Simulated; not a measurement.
# GePt2: a relaxation, part 2 of 3

The task: find the equilibrium cell of GePt2.

DFT PBEsol, scalar-relativistic, plane waves, PAW.

### 3 Relaxing cell and atoms

The input, input.yaml:

```yaml
crystal:
  lattice:
    - [6.7439868524, 0.0, 0.0]
    - [-3.3719934262, 5.840463937, 0.0]
    - [0.0, 0.0, 3.54096268]
  atoms:
    - { symbol: Ge, position: [0.66666667, 0.33333333, 0.0] }
    - { symbol: Ge, position: [0.33333333, 0.66666667, 0.0] }
    - { symbol: Ge, position: [0.0, 0.0, 0.5] }
    - { symbol: Pt, position: [0.6218124, 0.0, 0.5] }
    - { symbol: Pt, position: [0.3781876, 0.3781876, 0.5] }
    - { symbol: Pt, position: [0.0, 0.6218124, 0.5] }
    - { symbol: Pt, position: [0.0, 0.28307249, 0.0] }
    - { symbol: Pt, position: [0.71692751, 0.71692751, 0.0] }
    - { symbol: Pt, position: [0.28307249, 0.0, 0.0] }
basis:
  ecutwfc: 420
kpoints:
  mp_grid: { grid: [6, 6, 10] }
hamiltonian:
  xc: pbesol
scf:
  occupations: { method: gaussian, width: 0.1 }
output:
  forces: true
  stress: true
  eigenvalues: true
relax:
  adjacent_minimum: "off"
  f_tol: 0.005
  max_steps: 80
  cell: { stress_tol: 0.05 }
```

Started as:

```sh
$ dft run input.yaml --threads 2 --pin off --max-ram 5120MiB --backend cpu --events-out ev --progress --plain --runs-dir out
```

Output:

```text
Warning: RAYON_NUM_THREADS=2 ignored (pool sized by the plan → 2); use --threads N
Engine: dft, x86_64-unknown-linux-gnu
[... 4 set-up lines as earlier in the session ...]
  exchange = pbesol_x
  correlation = pbesol_c
Crystal: 9 atoms, lattice volume = 139.471 Å³
Basis set: ecut = 420 eV, 2723 PW (Γ), exchange–correlation on 96×96×48 points (8 copies of the dense FFT grid, shifted against one another)
Bands: 90, of which v1, the nominal top of the filled ones, is band 75 counted from 1 (74 counted from 0)
[... 2 set-up lines as earlier in the session ...]
k-points: 42 of 360 (time reversal used)
Non-local potential: Ge, projectors of the file, l = 0: 2, l = 1: 2, l = 2: 3, l = 3: 1
Non-local potential: Pt, projectors of the file, l = 0: 3, l = 1: 2, l = 2: 2, l = 3: 1
PAW form: soft (Blöchl's): semilocal exchange-correlation on the pseudo side does not see the compensation charge
PAW frozen core: Ge, regenerated for the run's functional, and the local potential with it (the file was generated under x = pbe(κ = 0.804, μ = 0.2195149727645171), c = pbe(β = 0.06672455060314922))
PAW frozen core: Pt, regenerated for the run's functional, and the local potential with it (the file was generated under x = pbe(κ = 0.804, μ = 0.2195149727645171), c = pbe(β = 0.06672455060314922))
PAW one-centre angular grid: Ge, 590 points (default); XC on 64 Gauss nodes
PAW one-centre angular grid: Pt, 590 points (default); XC on 64 Gauss nodes
Initial density: superposition of atomic densities (neutral atoms: chi_scale 0, normalization atom), corrected by the library's trained network
Initial wavefunctions: pseudopotential atomic-orbital guess
Functional: x = pbesol(κ = 0.804, μ = 0.12345679012345678), c = pbesol(β = 0.046)
SCF iter   1: F=—  HF=-87066.787684 eV  |F-HF|=—  |Δ(HF+E_count)|=         —  Δρ=8.64e-3  dr2=9.70e-2  ethr=1.77e-3  ⟨swp⟩=5.1  Hψ=12422  notcnv=0  defer=102
preconditioner: auto → Kerker (q_TF=auto, 2.762 Å⁻¹)  [metal: Δε(μ)=0.059 eV  Ē_g=14.877 eV  σ=0.100 eV  W_gap=0.30  n_scr=44 (ndim 8)  ℏωp=31.8 eV  f_vac=0.000  D(μ)=1.53/eV (n_scr^D=6)]
SCF iter   2: F=—  HF=-87066.772947 eV  |F-HF|=—  |Δ(HF+E_count)|=   1.47e-2  Δρ=4.40e-3  dr2=2.81e-2  ethr=6.47e-5  ⟨swp⟩=2.2  Hψ=5312  notcnv=0  defer=106
SCF iter   3: F=—  HF=-87066.766580 eV  |F-HF|=—  |Δ(HF+E_count)|=   6.37e-3  Δρ=8.06e-4  dr2=1.13e-3  ethr=1.87e-5  ⟨swp⟩=2.0  Hψ=4910  notcnv=0  defer=106
SCF iter   4: F=—  HF=-87066.766169 eV  |F-HF|=—  |Δ(HF+E_count)|=   4.10e-4  Δρ=3.85e-4  dr2=3.44e-4  ethr=7.55e-7  ⟨swp⟩=2.0  Hψ=4434  notcnv=0  defer=106
SCF iter   5: F=—  HF=-87066.766078 eV  |F-HF|=—  |Δ(HF+E_count)|=   9.14e-5  Δρ=9.42e-5  dr2=2.84e-5  ethr=2.29e-7  ⟨swp⟩=2.0  Hψ=5438  notcnv=0  defer=106
SCF iter   6: F=—  HF=-87066.766058 eV  |F-HF|=—  |Δ(HF+E_count)|=   2.04e-5  Δρ=2.43e-5  dr2=1.35e-6  ethr=1.89e-8  ⟨swp⟩=2.0  Hψ=5601  notcnv=0  defer=106
SCF iter   7: F=-87066.766057 eV  HF=-87066.766058 eV  |F-HF|=1.28e-7  |Δ(HF+E_count)|=   2.24e-7  Δρ=7.17e-6  dr2=9.82e-8  ethr=6.67e-11  ⟨swp⟩=7.3  Hψ=15866  notcnv=0
SCF 1 converged in 7 iterations: F = -87066.766057 eV  dr2 = 9.82e-8
relax step   1: F+E_penalty+E_count = -87066.76605740 eV  Δ(F+E_penalty+E_count) = +0.000e0 eV  max|allowed force component| = 2.046e-2 eV/Å  Δτ_max = 0.0000 Å  P = -3.448 GPa  Ω = 139.471 Å³  (7 SCF iters, dr2 threshold 1.00e-7 eV, accepted)
Crystal: 9 atoms, lattice volume = 134.166 Å³
Basis set: ecut = 420 eV, 2639 PW (Γ), exchange–correlation on 96×96×48 points (8 copies of the dense FFT grid, shifted against one another)
Initial density: handed on by an earlier stage of this run
Initial wavefunctions: those handed on with the density
iter 1 solved again at ethr=1.81e-5 eV; its pass at ethr=3.10e-3 eV (dr2=2.71e-2 eV) is discarded
SCF iter   1: F=—  HF=-87066.769126 eV  |F-HF|=—  |Δ(HF+E_count)|=         —  Δρ=4.14e-3  dr2=2.70e-2  ethr=1.81e-5  ⟨swp⟩=2.1  Hψ=16408  notcnv=0
preconditioner: auto → Kerker (q_TF=auto, 2.779 Å⁻¹)  [metal: Δε(μ)=0.019 eV  Ē_g=15.201 eV  σ=0.100 eV  W_gap=0.11  n_scr=44 (ndim 8)  ℏωp=32.4 eV  f_vac=0.000  D(μ)=1.34/eV (n_scr^D=6)]
SCF iter   2: F=—  HF=-87066.765005 eV  |F-HF|=—  |Δ(HF+E_count)|=   4.12e-3  Δρ=2.34e-3  dr2=9.06e-3  ethr=1.80e-5  ⟨swp⟩=1.0  Hψ=3780  notcnv=0
SCF iter   3: F=—  HF=-87066.762971 eV  |F-HF|=—  |Δ(HF+E_count)|=   2.03e-3  Δρ=5.16e-4  dr2=4.29e-4  ethr=6.04e-6  ⟨swp⟩=2.0  Hψ=5015  notcnv=0
SCF iter   4: F=—  HF=-87066.762762 eV  |F-HF|=—  |Δ(HF+E_count)|=   2.09e-4  Δρ=1.99e-4  dr2=5.30e-5  ethr=2.86e-7  ⟨swp⟩=2.0  Hψ=5837  notcnv=0
SCF iter   5: F=—  HF=-87066.762743 eV  |F-HF|=—  |Δ(HF+E_count)|=   1.86e-5  Δρ=5.17e-5  dr2=4.06e-6  ethr=3.53e-8  ⟨swp⟩=2.0  Hψ=5913  notcnv=0
SCF iter   6: F=-87066.762743 eV  HF=-87066.762743 eV  |F-HF|=6.39e-8  |Δ(HF+E_count)|=   7.07e-7  Δρ=8.91e-6  dr2=1.19e-7  ethr=6.00e-10  ⟨swp⟩=5.7  Hψ=14562  notcnv=0
SCF 2 converged in 6 iterations: F = -87066.762743 eV  dr2 = 1.19e-7
relax step   2: F+E_penalty+E_count = -87066.76274264 eV  Δ(F+E_penalty+E_count) = +3.315e-3 eV  max|allowed force component| = 6.495e-2 eV/Å  Δτ_max = 0.0055 Å  P = +4.675 GPa  Ω = 134.166 Å³  energy of the carried Pulay correction = +1.956e-3 eV  (6 SCF iters, dr2 threshold 9.00e-7 eV, rejected (line search))
Crystal: 9 atoms, lattice volume = 137.163 Å³
Basis set: ecut = 420 eV, 2687 PW (Γ), exchange–correlation on 96×96×48 points (8 copies of the dense FFT grid, shifted against one another)
iter 1 solved again at ethr=5.62e-6 eV; its pass at ethr=3.10e-3 eV (dr2=8.44e-3 eV) is discarded
SCF iter   1: F=—  HF=-87066.800448 eV  |F-HF|=—  |Δ(HF+E_count)|=         —  Δρ=2.26e-3  dr2=8.79e-3  ethr=5.62e-6  ⟨swp⟩=2.0  Hψ=16112  notcnv=0
preconditioner: auto → Kerker (q_TF=auto, 2.769 Å⁻¹)  [metal: Δε(μ)=0.071 eV  Ē_g=15.008 eV  σ=0.100 eV  W_gap=0.38  n_scr=44 (ndim 8)  ℏωp=32.0 eV  f_vac=0.000  D(μ)=1.38/eV (n_scr^D=6)]
SCF iter   2: F=—  HF=-87066.799140 eV  |F-HF|=—  |Δ(HF+E_count)|=   1.31e-3  Δρ=1.29e-3  dr2=2.97e-3  ethr=5.62e-6  ⟨swp⟩=1.0  Hψ=3780  notcnv=0
SCF iter   3: F=—  HF=-87066.798486 eV  |F-HF|=—  |Δ(HF+E_count)|=   6.54e-4  Δρ=3.00e-4  dr2=1.53e-4  ethr=1.98e-6  ⟨swp⟩=2.0  Hψ=5020  notcnv=0
SCF iter   4: F=—  HF=-87066.798418 eV  |F-HF|=—  |Δ(HF+E_count)|=   6.81e-5  Δρ=1.13e-4  dr2=1.82e-5  ethr=1.02e-7  ⟨swp⟩=2.0  Hψ=5841  notcnv=0
SCF iter   5: F=—  HF=-87066.798399 eV  |F-HF|=—  |Δ(HF+E_count)|=   1.90e-5  Δρ=2.94e-5  dr2=1.25e-6  ethr=1.21e-8  ⟨swp⟩=2.0  Hψ=5877  notcnv=0
SCF iter   6: F=—  HF=-87066.798428 eV  |F-HF|=—  |Δ(HF+E_count)|=   2.93e-5  Δρ=4.95e-6  dr2=3.71e-8  ethr=8.36e-10  ⟨swp⟩=2.0  Hψ=5919  notcnv=0
SCF iter   7: F=—  HF=-87066.798428 eV  |F-HF|=—  |Δ(HF+E_count)|=   7.13e-9  Δρ=1.42e-6  dr2=2.96e-9  ethr=2.47e-11  ⟨swp⟩=2.0  Hψ=5789  notcnv=0
SCF iter   8: F=—  HF=-87066.798428 eV  |F-HF|=—  |Δ(HF+E_count)|=  8.73e-11  Δρ=6.47e-7  dr2=4.02e-10  ethr=1.97e-12  ⟨swp⟩=2.0  Hψ=5869  notcnv=0
SCF iter   9: F=-87066.798428 eV  HF=-87066.798428 eV  |F-HF|=8.73e-11  |Δ(HF+E_count)|=  5.24e-10  Δρ=2.53e-7  dr2=8.21e-11  ethr=1.00e-12  ⟨swp⟩=4.0  Hψ=12409  notcnv=0
SCF 3 converged in 9 iterations: F = -87066.798428 eV  dr2 = 8.21e-11
relax step   3: F+E_penalty+E_count = -87066.79842791 eV  Δ(F+E_penalty+E_count) = -3.237e-2 eV  max|allowed force component| = 1.260e-2 eV/Å  Δτ_max = 0.0035 Å  P = -0.196 GPa  Ω = 137.163 Å³  energy of the carried Pulay correction = +8.417e-4 eV  (9 SCF iters, accepted)
[... 13 lines left out ...]
relax step   4: F+E_penalty+E_count = -87066.79991496 eV  Δ(F+E_penalty+E_count) = -1.487e-3 eV  max|allowed force component| = 1.129e-2 eV/Å  Δτ_max = 0.0032 Å  P = +0.197 GPa  Ω = 136.856 Å³  energy of the carried Pulay correction = +9.551e-4 eV  (6 SCF iters, dr2 threshold 8.60e-7 eV, accepted)
[... 13 lines left out ...]
relax step   5: F+E_penalty+E_count = -87066.80051056 eV  Δ(F+E_penalty+E_count) = -5.956e-4 eV  max|allowed force component| = 5.142e-3 eV/Å  Δτ_max = 0.0039 Å  P = +0.142 GPa  Ω = 136.837 Å³  energy of the carried Pulay correction = +9.619e-4 eV  (6 SCF iters, dr2 threshold 2.49e-7 eV, accepted)
[... 11 lines left out ...]
relax step   6: F+E_penalty+E_count = -87066.80057222 eV  Δ(F+E_penalty+E_count) = -6.166e-5 eV  max|allowed force component| = 1.100e-3 eV/Å  Δτ_max = 0.0019 Å  P = -0.001 GPa  Ω = 136.908 Å³  energy of the carried Pulay correction = +9.359e-4 eV  (6 SCF iters, dr2 threshold 7.93e-8 eV, accepted)
Initial wavefunctions: pseudopotential atomic-orbital guess (no wavefunctions were taken with the density)
iter 1 solved again at ethr=8.01e-8 eV; its pass at ethr=3.10e-3 eV (dr2=1.20e-4 eV) is discarded
SCF iter   1: F=—  HF=-87066.799635 eV  |F-HF|=—  |Δ(HF+E_count)|=         —  Δρ=2.60e-4  dr2=2.43e-6  ethr=8.01e-8  ⟨swp⟩=3.0  Hψ=21271  notcnv=0
preconditioner: auto → Kerker (q_TF=auto, 2.770 Å⁻¹)  [metal: Δε(μ)=0.020 eV  Ē_g=15.023 eV  σ=0.100 eV  W_gap=0.11  n_scr=44 (ndim 8)  ℏωp=32.1 eV  f_vac=0.000  D(μ)=1.32/eV (n_scr^D=6)]
SCF iter   2: F=—  HF=-87066.799652 eV  |F-HF|=—  |Δ(HF+E_count)|=   1.62e-5  Δρ=1.33e-4  dr2=6.60e-7  ethr=1.62e-9  ⟨swp⟩=2.0  Hψ=5349  notcnv=0
SCF iter   3: F=—  HF=-87066.799660 eV  |F-HF|=—  |Δ(HF+E_count)|=   8.63e-6  Δρ=1.03e-5  dr2=5.38e-9  ethr=4.40e-10  ⟨swp⟩=2.1  Hψ=6939  notcnv=0
SCF iter   4: F=—  HF=-87066.799660 eV  |F-HF|=—  |Δ(HF+E_count)|=   3.55e-8  Δρ=1.51e-6  dr2=1.83e-9  ethr=3.59e-12  ⟨swp⟩=2.0  Hψ=5921  notcnv=0
iter 5 did not close the SCF: its close was put off for the readings that it lacked (scf_convergence_deferred on its scf_iter line)
SCF iter   5: F=-87066.799660 eV  HF=-87066.799660 eV  |F-HF|=0.00e0  |Δ(HF+E_count)|=  5.68e-10  Δρ=2.09e-7  dr2=6.49e-11  ethr=1.22e-12  ⟨swp⟩=2.2  Hψ=6070  notcnv=0
SCF iter   6: F=-87066.799660 eV  HF=-87066.799660 eV  |F-HF|=1.46e-11  |Δ(HF+E_count)|=    0.00e0  Δρ=4.44e-8  dr2=3.87e-12  ethr=1.00e-12  ⟨swp⟩=3.1  Hψ=11509  notcnv=0
SCF 7 converged in 6 iterations: F = -87066.799660 eV  dr2 = 3.87e-12
relax step   7: F+E_penalty+E_count = -87066.79966031 eV  Δ(F+E_penalty+E_count) = +9.119e-4 eV  max|allowed force component| = 1.101e-3 eV/Å  Δτ_max = 0.0000 Å  P = +0.004 GPa  Ω = 136.908 Å³  stress off target by 6.07e-3 GPa  SCF on the basis re-selected at this cell (its energy is not comparable with the rows above)  (6 SCF iters)
basis re-selected at this cell: Δ(F+E_penalty+E_count) = +9.119e-4 eV, ΔP = +0.004 GPa vs the last step (what re-selecting the basis moved, of the pressure what is left beyond the Pulay correction that the steps carried, after the strain that the cell walked since its last selection, with what the two solves' SCF thresholds leave and, on support functions, any second-order correction that the steps lacked; it is no measure of the basis error at this ecutwfc). This SCF's stress stands 6.07e-3 GPa from its target on what of the cell is left free (relax.cell.stress_tol is 5.00e-2 GPa) and its largest allowed force component is 1.10e-3 eV/Å (relax.f_tol is 5.00e-3 eV/Å): within both
SCF converged after 6 iterations
Free energy (F): -87066.799660 eV
Harris-Foulkes:  -87066.799660 eV  (|F-HF|=1.46e-11)
Internal energy: -87066.793054 eV  (E = F + TS)
E sigma→0 (E₀):  -87066.796357 eV
Entropy (-TS):   -0.006607 eV (-0.734 meV/atom)
Fermi energy:    20.113490 eV
--- Per-component energies (eV) ---
  E_band       = -1107.807724
  E_kinetic    = 4178.522650
  E_local      = -15190.577712  (includes V_loc(G=0)·N_el)
  E_nonlocal   = 2487.430423
  E_hartree    = 6065.696417
  E_xc         = -1791.530312
  E_vxc        = -2015.073358  (∫ρ·V_xc dr)
  E_paw        = -61844.502777  (= ΣΔE_a)
  E_vpaw       = -2699.504840  (= ΣTr[D̂ρ^β])
  E_aug_tail   = 0.002104  (compensation charges beyond the density's cutoff)
  E_ewald      = -20976.309542
  E_core_change = 4.475696  (= ΣΔE_core)
  E_smearing   = -0.006607  (= −TS)
  E_closure    = 0.000000  (closes the sum)
  Σ components = -87066.799660   (vs F -87066.799660, Δ=0.00e0)
--- Forces (eV/Å), atoms counted from 1 ---
  atom   1  Ge     0.00000000    -0.00000000     0.00000000
  atom   2  Ge     0.00000000     0.00000000     0.00000000
  atom   3  Ge     0.00000000     0.00000000     0.00000000
  atom   4  Pt     0.00110104     0.00000000     0.00000000
  atom   5  Pt    -0.00055052    -0.00095353     0.00000000
  atom   6  Pt    -0.00055052     0.00095353     0.00000000
  atom   7  Pt     0.00036719    -0.00063599     0.00000000
  atom   8  Pt     0.00036719     0.00063599     0.00000000
  atom   9  Pt    -0.00073438     0.00000000     0.00000000
  max |Σ_I F_I| component: 2.01e-16 eV/Å
--- Stress (GPa, compression-positive) ---
        0.006066       0.000000      -0.000000
        0.000000       0.006066       0.000000
       -0.000000       0.000000      -0.001350
  P = ⅓ Tr σ = 0.0036 GPa (0.036 kbar)
--- Band table (eV; the first three rows and the last of 42) ---
  k-point 0: bands = ["-78.5132", "-78.5125", "-78.5125", "-78.0772", "-78.0772", "-78.0772", "-32.8365", "-32.8365", "-32.8346", "-32.8240", "-32.7934", "-32.7934", "-32.6229", "-32.6027", "-32.6027", "-32.3617", "-32.3617", "-32.3541", "-32.2939", "-32.2939", "-32.2758", "-32.2351", "-32.2351", "-32.2326", "-4.8337", "-4.8211", "-4.8211", "-4.8199", "-4.8148", "-4.8023", "-4.8023", "-4.7866", "-4.7866", "-4.7844", "-4.7844", "-4.7758", "-4.7758", "-4.7680", "-4.7680", "7.4444", "9.6464", "10.0252", "13.2775", "13.2775", "13.3655", "13.3655", "14.4823", "14.4823", "14.5624", "14.6446", "14.8773", "15.7388", "15.7388", "15.9163", "15.9163", "16.2048", "16.2048", "16.5845", "16.7253", "16.7253", "16.9919", "16.9919", "17.2851", "17.2851", "17.5415", "17.6572", "18.1391", "18.1391", "18.4793", "18.5753", "18.5753", "18.6011", "18.8142", "18.8142", "18.9249", "19.2104", "20.7931", "22.2222", "25.2583", "25.2816", "25.2816", "25.4988", "25.8757", "26.1033", "26.1033", "26.8524", "28.0622", "29.0264", "29.0264", "29.5387"]
  k-point 1: bands = ["-78.5131", "-78.5125", "-78.5125", "-78.0772", "-78.0772", "-78.0772", "-32.8367", "-32.8367", "-32.8334", "-32.8225", "-32.7936", "-32.7936", "-32.6230", "-32.6074", "-32.6074", "-32.3601", "-32.3601", "-32.3554", "-32.2940", "-32.2940", "-32.2791", "-32.2344", "-32.2344", "-32.2336", "-4.8309", "-4.8218", "-4.8218", "-4.8176", "-4.8125", "-4.8022", "-4.8022", "-4.7870", "-4.7870", "-4.7855", "-4.7855", "-4.7755", "-4.7755", "-4.7681", "-4.7681", "7.5757", "9.7115", "10.0643", "13.3886", "13.3886", "13.4510", "13.4510", "14.4482", "14.4482", "14.4938", "14.6518", "14.8669", "15.5745", "15.5745", "15.7997", "15.7997", "16.1595", "16.1595", "16.4588", "16.6351", "16.6351", "17.2921", "17.2921", "17.4257", "17.4598", "17.4811", "17.4811", "18.1462", "18.1462", "18.4025", "18.5279", "18.6431", "18.6431", "18.9054", "18.9054", "19.2209", "19.4542", "20.1208", "22.1118", "24.4434", "25.0257", "25.2490", "25.2490", "26.3149", "26.3149", "26.7826", "27.9744", "27.9744", "28.2107", "28.6605", "28.6605"]
  k-point 2: bands = ["-78.5130", "-78.5124", "-78.5124", "-78.0771", "-78.0771", "-78.0771", "-32.8373", "-32.8373", "-32.8303", "-32.8185", "-32.7937", "-32.7937", "-32.6234", "-32.6194", "-32.6194", "-32.3590", "-32.3564", "-32.3564", "-32.2942", "-32.2942", "-32.2881", "-32.2361", "-32.2326", "-32.2326", "-4.8236", "-4.8236", "-4.8235", "-4.8115", "-4.8065", "-4.8019", "-4.8019", "-4.7885", "-4.7885", "-4.7879", "-4.7879", "-4.7749", "-4.7749", "-4.7682", "-4.7682", "7.9584", "9.8878", "10.1707", "13.6118", "13.6118", "13.6873", "13.6873", "14.3134", "14.3361", "14.3361", "14.5552", "14.8438", "15.4882", "15.4882", "15.5184", "15.5184", "16.1083", "16.1611", "16.1611", "16.4653", "16.4653", "16.9884", "17.4065", "17.7819", "17.7819", "17.8858", "17.8858", "18.1744", "18.2267", "18.2267", "18.3701", "18.8607", "18.8607", "18.9875", "19.0644", "19.0644", "19.8869", "19.9300", "21.8454", "23.2634", "24.7713", "25.0408", "25.0408", "25.9820", "25.9820", "26.9388", "26.9388", "27.1445", "27.1445", "28.3897", "29.8549"]
  k-point 41: bands = ["-78.5126", "-78.5122", "-78.5122", "-78.0770", "-78.0770", "-78.0769", "-32.8390", "-32.8390", "-32.8207", "-32.8137", "-32.7914", "-32.7914", "-32.6532", "-32.6343", "-32.6343", "-32.3632", "-32.3632", "-32.3393", "-32.3043", "-32.2987", "-32.2987", "-32.2354", "-32.2311", "-32.2311", "-4.8282", "-4.8282", "-4.8041", "-4.8010", "-4.8010", "-4.7949", "-4.7931", "-4.7931", "-4.7930", "-4.7930", "-4.7912", "-4.7745", "-4.7709", "-4.7709", "-4.7679", "9.9082", "10.1692", "10.1692", "12.4210", "13.1538", "13.1538", "14.4801", "14.4801", "14.8316", "14.9691", "15.0000", "15.0000", "15.1446", "15.4339", "15.4339", "15.9666", "15.9954", "15.9954", "16.3914", "16.5262", "16.5262", "16.6554", "16.6554", "17.2614", "18.1594", "18.1594", "18.1968", "18.1968", "18.2006", "18.2032", "18.6516", "18.8521", "18.8521", "18.9541", "18.9541", "18.9673", "21.8251", "21.8251", "21.9985", "22.1467", "22.6600", "22.6600", "24.8802", "25.2552", "25.2552", "25.9060", "25.9060", "26.4200", "26.5074", "26.5074", "27.3787"]
--- Relaxed structure (6 steps of the walk, 5 accepted, 1 SCFs on fresh bases) ---
  F+E_penalty+E_count = -87066.79966031 eV   max|allowed force component| = 1.101e-3 eV/Å   (the final SCF, on the basis selected at the relaxed cell)
  cell:  # Å, volume = 136.9075 Å³
    - [6.760725273400812, 2.0871203094913623e-34, 0.0]
    - [-3.380362636700406, 5.854959834772598, 0.0]
    - [0.0, 0.0, 3.4586783963160395]
  atoms:
    - { symbol: Ge, position: [0.6666666666666666, 0.33333333333333337, 0.0] }
    - { symbol: Ge, position: [0.33333333333333337, 0.6666666666666667, 0.0] }
    - { symbol: Ge, position: [7.697823774600518e-21, 8.250502655524911e-21, 0.49999999999999994] }
    - { symbol: Pt, position: [0.6229372129618138, 8.250502655524835e-21, 0.49999999999999994] }
    - { symbol: Pt, position: [0.37706278703818624, 0.37706278703818624, 0.49999999999999994] }
    - { symbol: Pt, position: [0.0, 0.6229372129618138, 0.49999999999999994] }
    - { symbol: Pt, position: [8.326672684688674e-17, 0.2849128411597086, 0.0] }
    - { symbol: Pt, position: [0.7150871588402914, 0.7150871588402916, 0.0] }
    - { symbol: Pt, position: [0.28491284115970844, 8.250502655524835e-21, 0.0] }
```

It took 2.6 min on 2 threads of AMD EPYC 7B13 (Zen 3), shared host; peak memory 0.76 GiB.

Step by step:

```
step  E - E(step 1) (eV/cell)  largest force component (eV/Å)  pressure (GPa)  volume (Å³)
   1                   0.0000                          0.0205           -3.45       139.47
   2                   0.0033                          0.0650            4.67       134.17
   3                  -0.0324                          0.0126           -0.20       137.16
   4                  -0.0339                          0.0113            0.20       136.86
   5                  -0.0345                          0.0051            0.14       136.84
   6                  -0.0345                          0.0011            0.00       136.91
   7                  -0.0336                          0.0011            0.00       136.91
```

Step 1 is the start. Step 7 repeats the geometry before it on a plane-wave basis chosen anew for that cell, so its energy need not be comparable with the rows above. Step 2 was tried and not accepted.

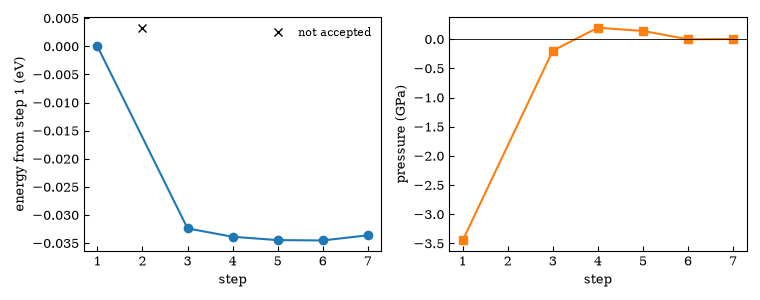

Energy and pressure along the relaxation.

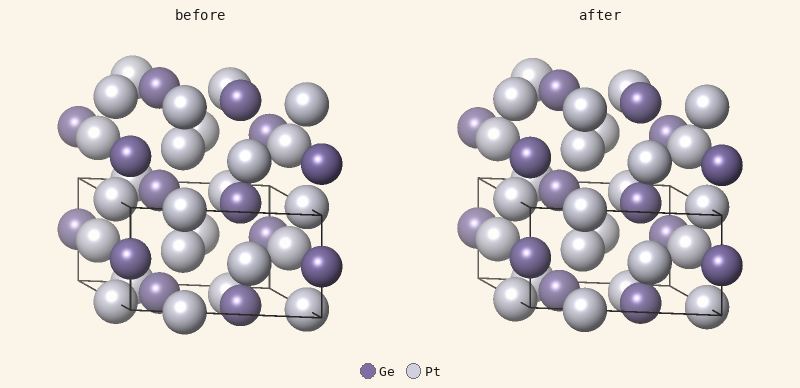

The structure before (left) and after (right) the relaxation, drawn at the same scale.

|  | before | after | change |
| --- | --- | --- | --- |
| a (Å) | 6.744 | 6.761 | +0.2 % |
| b (Å) | 6.744 | 6.761 | +0.2 % |
| c (Å) | 3.541 | 3.459 | -2.3 % |
| volume (Å³/atom) | 15.50 | 15.21 | -1.8 % |
| shortest distance (Å) | 2.435 | 2.434 | -0.1 % |
| space group (0.01 Å) | P-62m | P-62m | same |

The run keeps the 12 symmetry operations of the start, so it could not have lowered the symmetry.

(Part 2 of 3 ends here.)
